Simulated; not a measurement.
# Al_i (6-fold void) (+3) in a 72-atom cell of AlN (P6_3mc), part 2 of 2

One charge state (+3) of a self-interstitial in AlN (P6_3mc), run in a cell of 72 host atoms with 1 Al put in.

Plane-wave PAW DFT, r2SCAN; relaxation and single points of a defect supercell at fixed charge in a uniform background.

So far: The starting structure; Relaxation, r2SCAN.

**3. Single point**

Level of this step: plane-wave PAW DFT, r2SCAN; single point of a charged defect supercell on the structure relaxed with r2SCAN; PAW set soft_1.

The relaxed structure is kept and the sampling changed to a 2×2×2 shifted mesh. This run also reports how far each state near the gap is spread.

The sampling is now a 2×2×2 shifted mesh.

Contents of qp3.point/input.yaml:

```yaml
crystal:
  checkpoint: "../qp3.relax.run"
  host: checkpoint
total_charge: 3
basis:
  ecutwfc: 500
  xc_grid: 2
hamiltonian:
  xc: r2scan
  pseudopotentials: { kind: paw, paw: { folder: soft_1 } }
kpoints:
  mp_grid: { grid: [2, 2, 2], shift: [0.5, 0.5, 0.5] }
scf:
  occupations: { method: fermi_dirac, width: 0.01 }
  max_iter: 80
output:
  forces: true
  eigenvalues: true
  charged_corrections:
    epsilon: [4.49, 4.49, 4.72]
    static_epsilon: [8.15, 8.15, 9.65]
    defect_position: [0.768304, 0.717485, 0.095]
  eigenstates: { localisation: true }
  populations: true
  band_densities: [{ bands: [v1, v1] }, { bands: [c1, c1] }]
  write_density: true
  write_potential: true
  volumetric_format: npy
checkpoint:
  read: "../qp3.relax.run"
  write: "../qp3.point.run"
  compress: false
  write_wavefunctions: false
  write_every: 100000
```

The run is started by

```bash
dft run input.yaml --threads 4 --pin off --max-ram 7536MiB --backend cpu --events-out ev --progress --plain --runs-dir out
```

Numbers of over 12 decimals in the logs are rounded to 6 here.

What it wrote:

```text
[...]
crystal.checkpoint: the structure is that of <dir>, a `relax` run, at its step 9: its result, under r2scan at a charge of 3 e; 73 atoms read, 0 with a starting moment; crystal.structure_sha256 for this input is
[...]
Crystal: 73 atoms, lattice volume = 748.907 Å³
Basis set: ecut = 500 eV, 18913 PW (Γ), exchange–correlation on 144×144×150 points (8 copies of the dense FFT grid, shifted against one another)
Bands: 217, of which v1, the nominal top of the filled ones, is band 144 counted from 1 (143 counted from 0)
Symmetry: 1 space group operations
[...]
k-points: 4 of 8 (time reversal used)
[...]
Stability of the state it starts from, as read at its close in the unpolarized treatment: not read negative (Ritz values of 1 − χ₀K, real part plus size of imaginary part, from 0.95 to 1.6, by its mixing steps under no symmetry)
[...]
SCF iter   6: F=-33989.726541 eV  HF=-33989.726541 eV  |F-HF|=1.19e-8  |Δ(HF+E_count)|=   3.60e-7  Δρ=2.80e-6  dr2=4.03e-8  dr2_τ=4.13e-9  ethr=3.47e-11  ⟨swp⟩=10.0  Hψ=5792  notcnv=0
SCF 1 converged in 6 iterations: F = -33989.726541 eV  dr2 = 4.03e-8
[...]
SCF converged after 6 iterations
Free energy (F): -33989.726541 eV
[...]
Internal energy: -33989.726541 eV  (E = F + TS)
E sigma→0 (E₀):  -33989.726541 eV
Fermi energy:    9.654501 eV
[...]
--- Forces (eV/Å), atoms counted from 1 ---
  atom   1  Al     0.01882903    -0.01462717    -0.01873038
  atom   2  Al    -0.02010112     0.00843628    -0.01809802
  [... 33 atoms left out ...]
  atom  36  N      0.00285620     0.01548434    -0.01200103
  [... 2 atoms left out ...]
  atom  39  N      0.03388242    -0.01609623     0.02120063
  [... 7 atoms left out ...]
  atom  47  N      0.06686458    -0.04091800     0.03143202
  [... 12 atoms left out ...]
  atom  60  N     -0.06640845     0.03710872    -0.00301489
  [... 1 atom left out ...]
  atom  62  Al    -0.04320393     0.01972083    -0.00890757
  [... 2 atoms left out ...]
  atom  65  Al     0.00812124    -0.02203649    -0.02659276
  [... 2 atoms left out ...]
  atom  68  N     -0.01452921    -0.01596302    -0.01319013
  [... 1 atom left out ...]
  atom  70  Al    -0.03930010    -0.00725143    -0.01303255
  atom  71  N      0.03532455    -0.01943599     0.02038394
  [... 1 atom left out ...]
  atom  73  Al    -0.01858810     0.01529347     0.01793441
  max |Σ_I F_I| component: 6.50e-2 eV/Å
[...]
F Makov-Payne    = n/a  (the rows are of the electrons' constant alone; dft place-levels tells what screens the charge)
[...]
--- Band table (eV) ---
[...]
[... further k-points left out ...]
--- Löwdin populations: 73 sites ---
  site symbol       q [e]
     0     Al      1.8370
     1     Al      1.8390
  [... 33 atoms left out ...]
    35      N      5.9994
  [... 2 atoms left out ...]
    38      N      6.0071
  [... 7 atoms left out ...]
    46      N      6.0071
  [... 12 atoms left out ...]
    59      N      5.9987
  [... 1 atom left out ...]
    61     Al      1.8355
  [... 2 atoms left out ...]
    64     Al      1.8311
  [... 2 atoms left out ...]
    67      N      5.9993
  [... 1 atom left out ...]
    69     Al      1.8362
    70      N      6.0072
  [... 1 atom left out ...]
    72     Al      1.9253
  spilling = 0.008518 (of n_electrons = 288.000000)
--- Band densities, each state counted as filled ---
  window                                       electrons  max residual (eV)  cut levels
  bands: [v1, v1]                               2.000000             2.7e-9           0
  bands: [c1, c1]                               2.000000             9.5e-5           0
```

Elapsed: 2.8 min, on 4 threads of Arm Neoverse N1, shared host; peak memory 3.9 GiB.

The column dr2 measures how far the density is from self-consistency, as an energy; F and HF (Harris–Foulkes) agree once it is small.

Under r2SCAN at a 2×2×2 shifted mesh the largest force component on this structure is 0.07 eV/Å.

States next to the filling edge at the first k-point, on the run's own zero (eigenstates.tsv). The participation number counts the atoms that a state is spread over, of 73; bands count from 0.

| spin | band | energy (eV) | occupation | participation | largest share on | share |
| --- | --- | --- | --- | --- | --- | --- |
| both | 138 | 6.579 | 2.00 | 32.8 | N51 | 0.06 |
| both | 139 | 6.603 | 2.00 | 33.1 | N67 | 0.05 |
| both | 140 | 6.727 | 2.00 | 41.1 | N40 | 0.05 |
| both | 141 | 6.796 | 2.00 | 33.4 | N27 | 0.07 |
| both | 142 | 6.831 | 2.00 | 32.1 | N19 | 0.07 |
| both | 143 | 6.930 | 2.00 | 36.1 | N7 | 0.05 |
| both | 144 | 12.542 | 0.00 | 22.2 | Al73 | 0.16 |
| both | 145 | 12.838 | 0.00 | 51.8 | Al41 | 0.04 |
| both | 146 | 12.928 | 0.00 | 57.6 | Al57 | 0.03 |
| both | 147 | 13.127 | 0.00 | 61.9 | Al65 | 0.03 |
| both | 148 | 13.222 | 0.00 | 52.9 | Al33 | 0.06 |

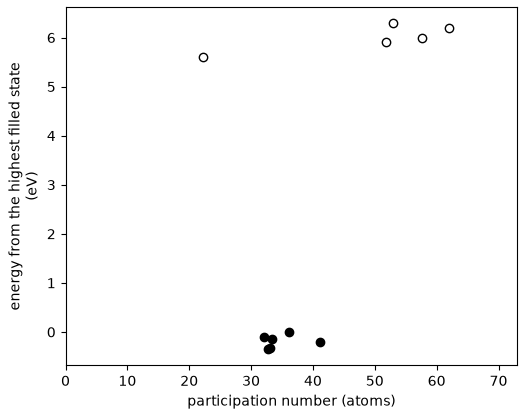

States next to the filling edge at the first k-point: energy against spread. Filled marks are occupied, open marks empty.

Under r2SCAN at the first k-point of a 2×2×2 shifted mesh, the highest filled state is spread over 36 of 73 atoms, and the lowest empty one, 5.61 eV above it, is spread over 22 of 73 atoms.

Löwdin populations of the atoms near the centre, and their excess over far atoms of the same element, which can also hold differences between inequivalent host sites (the log counts sites from 0):

| atom | distance from the centre (Å) | electrons | excess |
| --- | --- | --- | --- |
| Al73 | 0.81 | 1.925 | 0.090 |
| N68 | 1.71 | 5.999 | -0.051 |
| N60 | 1.72 | 5.999 | -0.052 |
| N71 | 1.74 | 6.007 | -0.044 |
| Al65 | 2.00 | 1.831 | -0.004 |
| Al70 | 2.08 | 1.836 | 0.001 |
| Al62 | 2.09 | 1.835 | 0.000 |
| N36 | 2.65 | 5.999 | -0.051 |

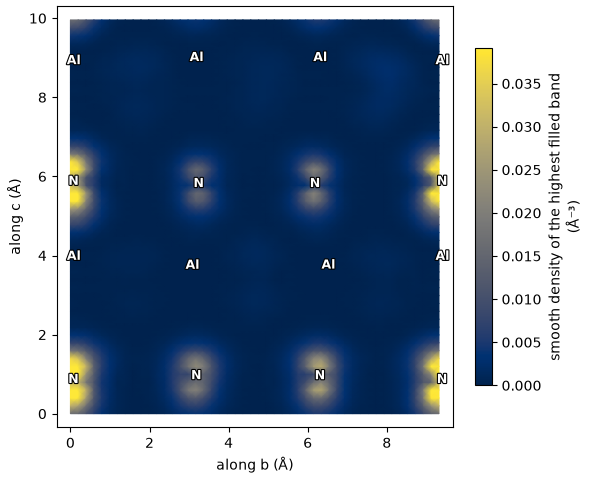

Smooth density of the highest filled band in the bc plane at fractional x = 0.768, through the centre, with atoms of Al and N within 0.45 Å of it.

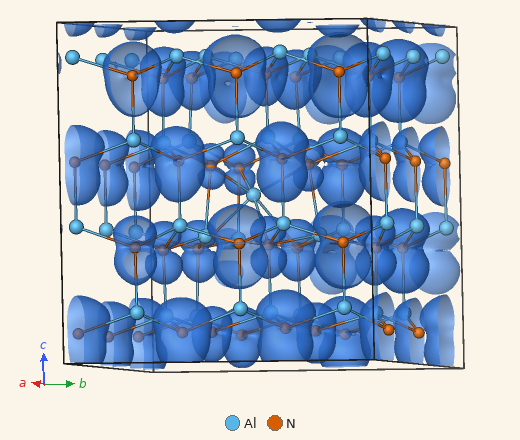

Surface of smooth density of the highest filled band = 0.0053 Å⁻³, which holds about 70 % of the integral of its size.

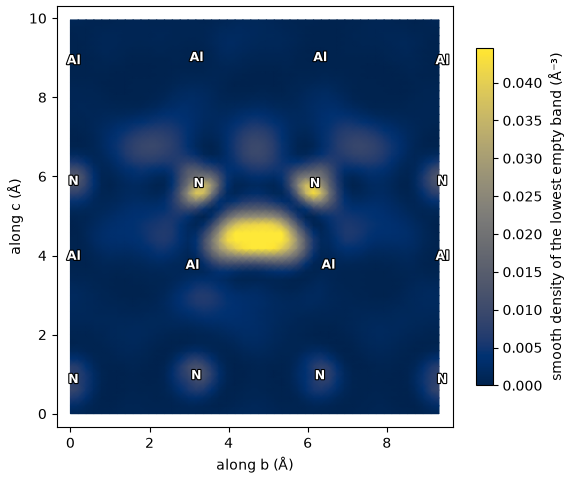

Smooth density of the lowest empty band in the bc plane at fractional x = 0.768, through the centre, with atoms of Al and N within 0.45 Å of it.

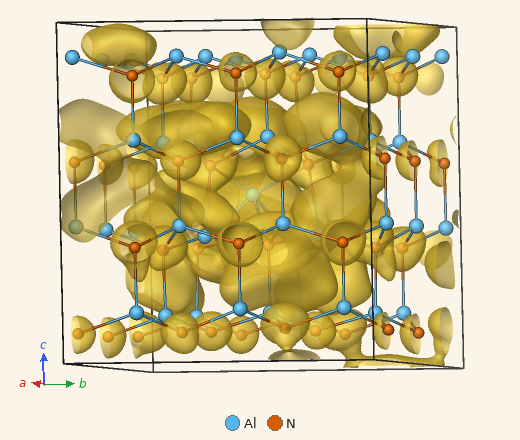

Surface of smooth density of the lowest empty band = 0.0032 Å⁻³, which holds about 70 % of the integral of its size.

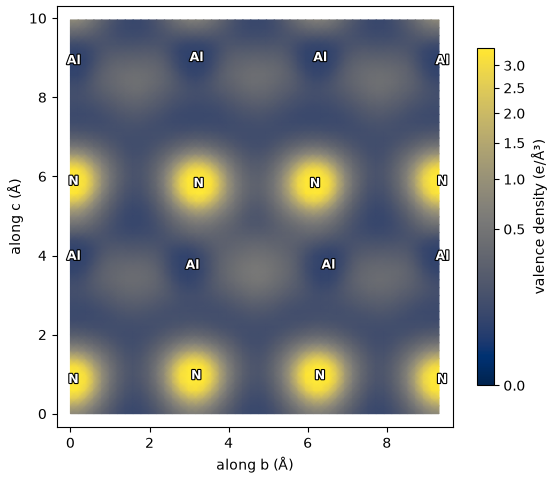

Valence density in the bc plane at fractional x = 0.768, through the centre, with atoms of Al and N within 0.45 Å of it. It is the smooth field of the valence electrons, not physical close to the nuclei. The colour scale is stretched toward low values.

From the caveats of place-levels on the r2SCAN run of this state at a 2×2×2 shifted mesh, each cut to its opening words:

- charge +3: it parts from the run at its places by a charge that spreads by about 2.4 Å along one vector (1.4 Å or more is wide), by its potential at epsilon [4.49, 4.49, [...]
- charge +3: its alignment with the host at atomic sites is doubtful: the mean over the far sites moves by -0.0763 eV from their farther parts to their nearer, more than [...]
- charge +3: the far atoms show a dipole or second moment of the defect's charge, for which the correction takes or leaves out 0.075 eV: further moments aren't read, and [...]
- charge +3: its displacements don't fall off away from the defect: farther atoms stand 0.035 Å off the host's places

**4. What came out**

```
charge                                                                 : +3
total moment                                                           : none, the run has no spin polarisation
energy gained in the first finished relaxation of this state as set up : 15.54 eV, from the start as set up
largest displacement from the places given at the start                : 0.81 Å
neighbours of Al73                                                     : N 1.89, N 1.89, N 1.89, N 2.29, N 2.29, N 2.31, Al 2.33, Al 2.33, Al 2.33 Å
highest filled state at the first k-point                              : spread over 36 of 73 atoms
lowest empty state at the first k-point                                : 5.61 eV above it, spread over 22 of 73 atoms
```

**Reading.** At charge +3 the cell relaxes by 15.54 eV from its start (a figure that depends in part on that start) in its first finished relaxation; after the last one (r2SCAN) atoms stand up to 0.81 Å from the places given at the start; at the first k-point the highest filled state is spread over 36 of 73 atoms and the lowest empty one lies 5.61 eV above it. place-levels (r2SCAN) holds charge +3 at 0 μB, and puts (+3/+2) at 2.97 eV above the valence top, with a gap of 4.88 eV. The energy fell by 15.540 eV from the randomly displaced start; against the sites as typed, Al73 ends farthest off, by 0.81 Å, once the mean shift is taken out. Al73 ends 0.81 Å from where it was put, so the defect's name tells the start alone. Against a neutral run at the same places, place-levels reads the difference in charge as wide (2.43 Å where it is widest against the cell, wide from 1.40 Å); the carrier so read can be that of either run. Keep in mind: r2SCAN makes the gap too small and tends to spread out bound carriers.

[Logs are printed without paths, hosts, clocks, repeated set-up lines and the standing remarks that a program may print on its own settings, such as how far it seeks lower states.]

[Hosts, paths, dates, database ids (printed as entryN), source tags and the programs' standing remarks are cut or masked in the printed files.]

[A defect's name tells the site on which it was built; relaxed atoms can leave that site.]

[For some hosts the program warned that the k-mesh of the response run may be too coarse for force constants and the static dielectric constant; such warnings are not shown here.]
